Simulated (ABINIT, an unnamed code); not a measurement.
## KCl (Pm-3m): one start, several treatments of the self-energy

Wanted: the gap of KCl (Pm-3m) under several approximations, with cost.

Method: LDA and many-body steps on it, plane waves, in ABINIT 10.8.3.

## Step 1: Starting point

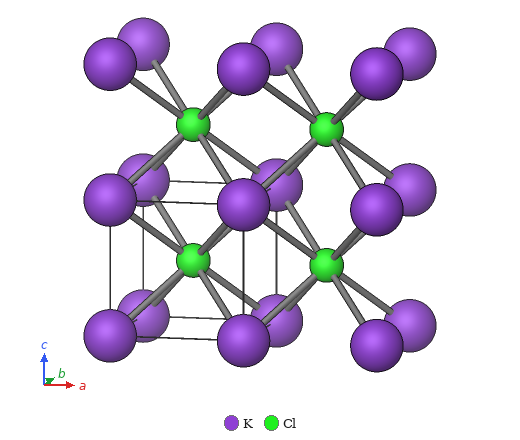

The cell as given, slightly off an axis (potassium purple, chlorine green). 2×1×2 cells are drawn. Some periodic images of atoms are drawn too.

The cell and positions are those that the Materials Project relaxed with its own functionals (PBE, PBE+U or r2SCAN), kept fixed. This is not the form that KCl usually takes at ambient conditions.

## Step 2: Empty states on the mesh, 4×4×4 mesh, 184 bands

This step: ABINIT 10.8.3; DFT, LDA, plane waves, norm-conserving pseudopotentials.

The sums over transitions need many empty states on a uniform mesh; this step solves for them.

run.abi reads:

```
acell 3*1.0 Angstrom
rprim 
  3.839196000000 0.000000000000 0.000000000000
  0.000000000000 3.839196000000 0.000000000000
  0.000000000000 0.000000000000 3.839196000000
ntypat 2
znucl 19 17
natom 2
typat 1 2
xred 
  0.000000000000 0.000000000000 0.000000000000
  0.500000000000 0.500000000000 0.500000000000
pp_dirpath "pseudos"
pseudos "K.upf, Cl.upf"
ecut 32
ngkpt 4 4 4
nshiftk 1
shiftk 0 0 0
kptopt 1
chksymbreak 0
irdden 1
istwfk *1
nband 184
prtvol 0
optdriver 6
gwr_task "HDIAGO"
paral_kgb 0
occopt 1
indata_prefix "in"
outdata_prefix "out"
tmpdata_prefix "tmp"
```

Run with:

```
> OMP_NUM_THREADS=1 mpirun -n 4 abinit run.abi > log
```

Log:

```text
.Version 10.8.3 of ABINIT. v10.8.2 released Aug 2026.

 Symmetries : space group Pm -3 m (#221); Bravais cP (primitive cubic)
[... echo of the input left out ...]
== DATASET  1 ==================================================================
-   mpi_nproc: 4, omp_nthreads: 1 (-1 if OMP is not activated)

--- !DatasetInfo
iteration_state: {dtset: 1, }
dimensions: {natom: 2, nkpt: 10, mband: 184, nsppol: 1, nspinor: 1, nspden: 1, mpw: 3362, }
cutoff_energies: {ecut:  32.0, pawecutdg:  -1.0, }
[...]
Indirect band gap semiconductor
 Fundamental gap:     4.364 (eV)
   VBM:     0.708 (eV) at k: [ 5.0000E-01,  5.0000E-01,  0.0000E+00]
   CBM:     5.072 (eV) at k: [ 0.0000E+00,  0.0000E+00,  0.0000E+00]
 Direct gap:         4.575 (eV) at k: [ 0.0000E+00,  0.0000E+00,  0.0000E+00]

== END DATASET(S) ==============================================================
================================================================================

 -outvars: echo values of variables after computation  --------
           etotal      0.0000000000E+00
            nband         184
             nkpt          10
          spgroup         221
 [... the other variables as echoed above ...]

 Calculation completed.
```

Elapsed: 80 s, on 4 MPI ranks of Arm Neoverse V1, shared host; peak memory 2.6 GiB; 5.3 min of CPU time.

Numbers from this step:

```yaml
gap: 4.364 eV
k_of_the_valence_top: 0.5, 0.5, 0
k_of_the_conduction_bottom: 0, 0, 0
least_direct_gap: 4.575 eV
k_points_computed: 10
lowest_point_of_the_top_converged_band_above_the_valence_top: 109.9681 eV
```

On this mesh the gap is 4.364 eV.

The density comes from a self-consistent run that is not shown.

## Step 3: Screening, 4×4×4 mesh, 76 bands, screening to 141.5 eV

The RPA dielectric matrix is built and inverted for each q.

This step: RPA screening on LDA, plane waves, norm-conserving pseudopotentials.

run.abi, as its differences from that of step 2:

```diff
@@ -20,10 +20,11 @@
 chksymbreak 0
-irdden 1
 istwfk *1
-nband 184
-prtvol 0
-optdriver 6
-gwr_task "HDIAGO"
-paral_kgb 0
 occopt 1
+irdwfk 1
+optdriver 3
+nband 76
+ecuteps 5.2
+inclvkb 2
+awtr 1
+symchi 1
 indata_prefix "in"
```

Log:

```text
.Version 10.8.3 of ABINIT. v10.8.2 released Aug 2026.

 Symmetries : space group Pm -3 m (#221); Bravais cP (primitive cubic)
[... echo of the input left out ...]
== DATASET  1 ==================================================================
-   mpi_nproc: 4, omp_nthreads: 1 (-1 if OMP is not activated)

--- !DatasetInfo
iteration_state: {dtset: 1, }
dimensions: {natom: 2, nkpt: 10, mband: 76, nsppol: 1, nspinor: 1, nspden: 1, mpw: 3362, }
cutoff_energies: {ecut:  32.0, pawecutdg:  -1.0, }
electrons: {nelect:   1.60000000E+01, charge:   0.00000000E+00, occopt:   1.00000000E+00, tsmear:   1.00000000E-02, }

 SCREENING: Calculation of the susceptibility and dielectric matrices

 Based on a program developped by R.W. Godby, V. Olevano, G. Onida, and L. Reining.
 Incorporated in ABINIT by V. Olevano, G.-M. Rignanese, and M. Torrent.
.Using double precision arithmetic ; gwpc =  8

[... cell and pseudopotentials left out ...]
--------------------------------------------------------------------------------

 ==== K-mesh for the wavefunctions ====
 Number of points in the irreducible wedge :    10
[... list of points left out ...]
 Together with 48 symmetry operations and time-reversal symmetry
 yields    64 points in the full Brillouin Zone.

 ==== Q-mesh for the screening function ====
 Number of points in the irreducible wedge :    10
[... list of points left out ...]
 Together with 48 symmetry operations and time-reversal symmetry
 yields    64 points in the full Brillouin Zone.

 setmesh: FFT mesh size selected  =    25x   25x   25
          total number of points  =        15625

 vcoul_init : cutoff-mode = AUXILIARY_FUNCTION
 q-points for optical limit:   1
     1)      0.000010    0.000020    0.000030

- screening: taking advantage of time-reversal symmetry
- Maximum band index for partially occupied states nbvw = 8
- Remaining bands to be divided among processors   nbcw = 68
- Number of bands treated by each node ~17

 Number of electrons calculated from density =   16.0000; Expected =   16.0000
 average of density, n =  0.041899
 r_s =    1.7861
 omega_plasma =   19.7450 [eV]

 calculating chi0 at frequencies [eV] :
  1    0.000000E+00    0.000000E+00
  2    0.000000E+00    1.974499E+01

--------------------------------------------------------------------------------
  q-point number  1        q = ( 0.000000, 0.000000, 0.000000) [r.l.u.]
--------------------------------------------------------------------------------
[... chi0 elements left out ...]
 For q-point:  0.000010 0.000020 0.000030
  dielectric constant =   2.5331
  dielectric constant without local fields =   2.9833

  Average fulfillment of the sum rule on Im[epsilon] for q-point    1 :     64.67  [%]
[... wings left out ...]
  q-point number  2        q = ( 0.250000, 0.000000, 0.000000) [r.l.u.]
--------------------------------------------------------------------------------
[... chi0 elements left out ...]
  Average fulfillment of the sum rule on Im[epsilon] for q-point    2 :     75.01  [%]

 [... 8 further q-points ...]
```

Run time: 14 s. Hardware: 4 MPI ranks; peak memory 0.61 GiB.

Numbers from this step:

- ε∞ with local fields, on this mesh, along the program's q direction: 2.533
- the same without local fields: 2.983
- plasma frequency: 19.75 eV
- plane waves in the screening matrix: 203

Local fields lower ε∞ by 15 %. On a Γ-centred mesh this coarse the value itself is usually too large, while a short band sum pulls it down.

## Step 4: G0W0, Godby-Needs plasmon pole

The self-energy is evaluated for the states that the input lists, and the levels follow from it, in one-shot runs by the linearised quasiparticle equation.

This step: G0W0 on LDA, plane waves, norm-conserving pseudopotentials.

run.abi, as its differences from that of step 3:

```diff
@@ -23,8 +23,17 @@
 irdwfk 1
-optdriver 3
+optdriver 4
 nband 76
+gwcalctyp 0
+ecutsigx 32
+symsigma 1
+nkptgw 2
+kptgw 
+  0.5000000000 0.5000000000 0.0000000000
+  0.0000000000 0.0000000000 0.0000000000
+bdgw 
+  6 10
+  6 11
 ecuteps 5.2
-inclvkb 2
-awtr 1
-symchi 1
+irdscr 1
+ppmodel 1
 indata_prefix "in"
```

Log:

```text
.Version 10.8.3 of ABINIT. v10.8.2 released Aug 2026.

 Symmetries : space group Pm -3 m (#221); Bravais cP (primitive cubic)
[... echo of the input left out ...]
== DATASET  1 ==================================================================
-   mpi_nproc: 4, omp_nthreads: 1 (-1 if OMP is not activated)

--- !DatasetInfo
iteration_state: {dtset: 1, }
dimensions: {natom: 2, nkpt: 10, mband: 76, nsppol: 1, nspinor: 1, nspden: 1, mpw: 3362, }
cutoff_energies: {ecut:  32.0, pawecutdg:  -1.0, }
electrons: {nelect:   1.60000000E+01, charge:   0.00000000E+00, occopt:   1.00000000E+00, tsmear:   1.00000000E-02, }

 SIGMA: Calculation of the GW corrections

 Based on a program developped by R.W. Godby, V. Olevano, G. Onida, and L. Reining.
 Incorporated in ABINIT by V. Olevano, G.-M. Rignanese, and M. Torrent.
.Using double precision arithmetic ; gwpc =  8

[... cell and pseudopotentials left out ...]
--------------------------------------------------------------------------------

 ==== K-mesh for the wavefunctions ====
 Number of points in the irreducible wedge :    10
[... list of points left out ...]
 Together with 48 symmetry operations and time-reversal symmetry
 yields    64 points in the full Brillouin Zone.

 ==== Q-mesh for screening function ====
 Number of points in the irreducible wedge :    10
[... list of points left out ...]
 Together with 48 symmetry operations and time-reversal symmetry
 yields    64 points in the full Brillouin Zone.

 vcoul_init : cutoff-mode = AUXILIARY_FUNCTION
 q-points for optical limit:   1
     1)      0.000010    0.000020    0.000030
 setmesh: FFT mesh size selected  =    40x   40x   40
          total number of points  =        64000

 Number of electrons calculated from density =   16.0000; Expected =   16.0000
 average of density, n =  0.041899
 r_s =    1.7861
 omega_plasma =   19.7450 [eV]

 === KS Band Gaps ===
  >>>> For spin  1
   Minimum direct gap =   4.5754 [eV], located at k-point      :   0.0000  0.0000  0.0000
   Fundamental gap    =   4.3641 [eV], Top of valence bands at :   0.5000  0.5000  0.0000
                                       Bottom of conduction at :   0.0000  0.0000  0.0000
 SIGMA fundamental parameters:
 PLASMON POLE MODEL  1
 number of plane-waves for SigmaX                 3287
 number of plane-waves for SigmaC and W            203
 number of plane-waves for wavefunctions          3287
 number of bands                                    76
 number of independent spin polarizations            1
 number of spinorial components                      1
 number of k-points in IBZ                          10
 number of q-points in IBZ                          10
 number of symmetry operations                      48
 number of k-points in BZ                           64
 number of q-points in BZ                           64
 number of frequencies for dSigma/dE                 9
 frequency step for dSigma/dE [eV]                0.25
 number of omega for Sigma on real axis              0
 max omega for Sigma on real axis  [eV]           0.00
 zcut for avoiding poles [eV]                     0.10

 EPSILON^-1 parameters (SCR file):
 dimension of the eps^-1 matrix on file            203
 dimension of the eps^-1 matrix used               203
 number of plane-waves for wavefunctions          3287
 number of bands                                    76
 number of q-points in IBZ                          10
 number of frequencies                               2
 number of real frequencies                          1
 number of imag frequencies                          1

 matrix elements of self-energy operator (all in [eV])

 Perturbative Calculation

--- !SelfEnergy_ee
iteration_state: {dtset: 1, }
kpoint     : [   0.500,    0.500,    0.000, ]
spin       : 1
KS_gap     :    5.807
QP_gap     :    9.162
Delta_QP_KS:    3.355
data: !SigmaeeData |
     Band     E0 <VxcDFT>   SigX SigC(E0)      Z dSigC/dE  Sig(E)    E-E0       E
        6  -0.527 -13.141 -17.932   2.421   0.799  -0.252 -15.034  -1.893  -2.420
        7  -0.527 -13.141 -17.932   2.421   0.799  -0.252 -15.034  -1.893  -2.420
        8   0.708 -14.212 -18.713   2.283   0.801  -0.249 -15.988  -1.775  -1.067
        9   6.515  -8.500  -3.630  -3.040   0.863  -0.158  -6.920   1.580   8.095
       10   7.678  -9.675  -4.394  -3.100   0.859  -0.165  -7.802   1.872   9.551

--- !SelfEnergy_ee
iteration_state: {dtset: 1, }
kpoint     : [   0.000,    0.000,    0.000, ]
spin       : 1
KS_gap     :    4.575
QP_gap     :    7.637
Delta_QP_KS:    3.062
data: !SigmaeeData |
     Band     E0 <VxcDFT>   SigX SigC(E0)      Z dSigC/dE  Sig(E)    E-E0       E
        6   0.497 -14.027 -18.565   2.296   0.801  -0.249 -15.822  -1.795  -1.298
        7   0.497 -14.027 -18.565   2.296   0.801  -0.249 -15.822  -1.795  -1.298
        8   0.497 -14.027 -18.565   2.296   0.801  -0.249 -15.822  -1.795  -1.298
        9   5.072  -8.504  -3.956  -3.074   0.860  -0.163  -7.237   1.267   6.339
       10   6.950  -8.940  -3.847  -3.014   0.863  -0.159  -7.147   1.792   8.743
       11   6.950  -8.940  -3.847  -3.014   0.863  -0.159  -7.147   1.792   8.743

== END DATASET(S) ==============================================================
================================================================================

 -outvars: echo values of variables after computation  --------
           etotal      0.0000000000E+00
            nband          76
             nkpt          10
          spgroup         221
 [... the other variables as echoed above ...]

 Calculation completed.
```

The job ended after 8.5 s (4 MPI ranks; peak memory 0.65 GiB; 34 s of CPU time).

This step gave:

| Item | Value |
| --- | --- |
| G0W0 gap on the points computed | 7.406 eV |
| starting gap on the mesh | 4.364 eV |
| k of the valence top | 0.5, 0.5, 0 |
| k of the conduction bottom | 0, 0, 0 |
| Z at the valence top | 0.801 |
| Z at the conduction bottom | 0.86 |
| least direct G0W0 gap on the computed points | 7.637 eV |

The gap on the mesh goes from 4.36 eV to 7.41 eV, a correction of +3.04 eV.

## Step 5: G0W0, Hybertsen-Louie plasmon pole

run.abi, as its differences from that of step 4:

```diff
@@ -37,3 +37,3 @@
 irdscr 1
-ppmodel 1
+ppmodel 2
 indata_prefix "in"
```

Log:

```text
.Version 10.8.3 of ABINIT. v10.8.2 released Aug 2026.

 Symmetries : space group Pm -3 m (#221); Bravais cP (primitive cubic)
[... echo of the input left out ...]
== DATASET  1 ==================================================================
-   mpi_nproc: 4, omp_nthreads: 1 (-1 if OMP is not activated)

--- !DatasetInfo
iteration_state: {dtset: 1, }
dimensions: {natom: 2, nkpt: 10, mband: 76, nsppol: 1, nspinor: 1, nspden: 1, mpw: 3362, }
cutoff_energies: {ecut:  32.0, pawecutdg:  -1.0, }
electrons: {nelect:   1.60000000E+01, charge:   0.00000000E+00, occopt:   1.00000000E+00, tsmear:   1.00000000E-02, }

 SIGMA: Calculation of the GW corrections

 Based on a program developped by R.W. Godby, V. Olevano, G. Onida, and L. Reining.
 Incorporated in ABINIT by V. Olevano, G.-M. Rignanese, and M. Torrent.
.Using double precision arithmetic ; gwpc =  8

[... cell and pseudopotentials left out ...]
--------------------------------------------------------------------------------

 ==== K-mesh for the wavefunctions ====
 Number of points in the irreducible wedge :    10
[... list of points left out ...]
 Together with 48 symmetry operations and time-reversal symmetry
 yields    64 points in the full Brillouin Zone.

 ==== Q-mesh for screening function ====
 Number of points in the irreducible wedge :    10
[... list of points left out ...]
 Together with 48 symmetry operations and time-reversal symmetry
 yields    64 points in the full Brillouin Zone.

 vcoul_init : cutoff-mode = AUXILIARY_FUNCTION
 q-points for optical limit:   1
     1)      0.000010    0.000020    0.000030
 setmesh: FFT mesh size selected  =    40x   40x   40
          total number of points  =        64000

 Number of electrons calculated from density =   16.0000; Expected =   16.0000
[...]
number of omega for Sigma on real axis              0
 max omega for Sigma on real axis  [eV]           0.00
 zcut for avoiding poles [eV]                     0.10

 EPSILON^-1 parameters (SCR file):
 dimension of the eps^-1 matrix on file            203
 dimension of the eps^-1 matrix used               203
 number of plane-waves for wavefunctions          3287
 number of bands                                    76
 number of q-points in IBZ                          10
 number of frequencies                               2
 number of real frequencies                          1
 number of imag frequencies                          1

 matrix elements of self-energy operator (all in [eV])

 Perturbative Calculation

--- !SelfEnergy_ee
iteration_state: {dtset: 1, }
kpoint     : [   0.500,    0.500,    0.000, ]
spin       : 1
KS_gap     :    5.807
QP_gap     :    9.382
Delta_QP_KS:    3.575
data: !SigmaeeData |
     Band     E0 <VxcDFT>   SigX SigC(E0)      Z dSigC/dE  Sig(E)    E-E0       E
        6  -0.527 -13.141 -17.932   2.049   0.857  -0.166 -15.491  -2.350  -2.877
        7  -0.527 -13.141 -17.932   2.049   0.857  -0.166 -15.491  -2.350  -2.877
        8   0.708 -14.212 -18.713   1.927   0.857  -0.167 -16.418  -2.206  -1.498
[...]
--- !SelfEnergy_ee
iteration_state: {dtset: 1, }
kpoint     : [   0.000,    0.000,    0.000, ]
spin       : 1
KS_gap     :    4.575
QP_gap     :    7.892
Delta_QP_KS:    3.317
data: !SigmaeeData |
     Band     E0 <VxcDFT>   SigX SigC(E0)      Z dSigC/dE  Sig(E)    E-E0       E
[...]
10   6.950  -8.940  -3.847  -3.284   0.887  -0.127  -7.336   1.604   8.554
       11   6.950  -8.940  -3.847  -3.284   0.887  -0.127  -7.336   1.604   8.554

== END DATASET(S) ==============================================================
================================================================================

 -outvars: echo values of variables after computation  --------
           etotal      0.0000000000E+00
            nband          76
             nkpt          10
          spgroup         221
 [... the other variables as echoed above ...]

 Calculation completed.
```

It took 8.3 s on 4 MPI ranks; peak memory 0.65 GiB; 33 s of CPU time.

This step gave:

| Property | Result |
| --- | --- |
| G0W0 gap on the points computed | 7.66 eV |
| starting gap on the mesh | 4.364 eV |
| k of the valence top | 0.5, 0.5, 0 |
| k of the conduction bottom | 0, 0, 0 |
| Z at the valence top | 0.857 |
| Z at the conduction bottom | 0.887 |
| least direct G0W0 gap on the computed points | 7.893 eV |

Against G0W0 in ABINIT (4×4×4 mesh, 76 bands, screening to 141.5 eV, Godby-Needs plasmon pole), the gap moves by +0.254 eV.

## Step 6: G0W0, Engel-Farid plasmon pole

run.abi, as its differences from that of step 5:

```diff
@@ -37,3 +37,3 @@
 irdscr 1
-ppmodel 2
+ppmodel 4
 indata_prefix "in"
```

Log:

```text
.Version 10.8.3 of ABINIT. v10.8.2 released Aug 2026.

 Symmetries : space group Pm -3 m (#221); Bravais cP (primitive cubic)
[... echo of the input left out ...]
== DATASET  1 ==================================================================
-   mpi_nproc: 4, omp_nthreads: 1 (-1 if OMP is not activated)

--- !DatasetInfo
iteration_state: {dtset: 1, }
dimensions: {natom: 2, nkpt: 10, mband: 76, nsppol: 1, nspinor: 1, nspden: 1, mpw: 3362, }
cutoff_energies: {ecut:  32.0, pawecutdg:  -1.0, }
[...]
Band     E0 <VxcDFT>   SigX SigC(E0)      Z dSigC/dE  Sig(E)    E-E0       E
[...]
10   6.950  -8.940  -3.847  -3.077   0.871  -0.149  -7.185   1.754   8.704
       11   6.950  -8.940  -3.847  -3.077   0.871  -0.149  -7.185   1.754   8.704

== END DATASET(S) ==============================================================
================================================================================

 -outvars: echo values of variables after computation  --------
           etotal      0.0000000000E+00
            nband          76
             nkpt          10
          spgroup         221
 [... the other variables as echoed above ...]

 Calculation completed.
```

Elapsed: 4.8 s, on 4 MPI ranks; peak memory 0.67 GiB; 19 s of CPU time.

This step gave:

* G0W0 gap on the points computed: 7.481 eV
* starting gap on the mesh: 4.364 eV
* k of the valence top: 0.5, 0.5, 0
* k of the conduction bottom: 0, 0, 0
* least direct G0W0 gap on the computed points: 7.714 eV

Against G0W0 in ABINIT (4×4×4 mesh, 76 bands, screening to 141.5 eV, Godby-Needs plasmon pole), the gap moves by +0.075 eV.

[end of part 1 of 2]

[Paths, hosts, dates, memory and timing lines, banners, echoed tables and standing remarks are left out of the program output.]

[Logs are printed without paths, hosts, clocks, repeated set-up lines and the standing remarks that a program may print on its own settings, such as how far it seeks lower states.]

[Runs of the session that timed out or met a known fault of the program may be left out.]

[Hosts, paths, dates, database ids (printed as entryN), source tags and the programs' standing remarks are cut or masked in the printed files.]

[G0W0 gaps are taken among the corrected bands and points alone; a level outside them can change the order at an edge.]

[Where the unnamed code stands beside ABINIT at settings called matched, ABINIT's density can come from a denser mesh and the files from another edition; pairs whose starting gaps differed by over 0.03 eV were left out, so agreement reads better than it is.]
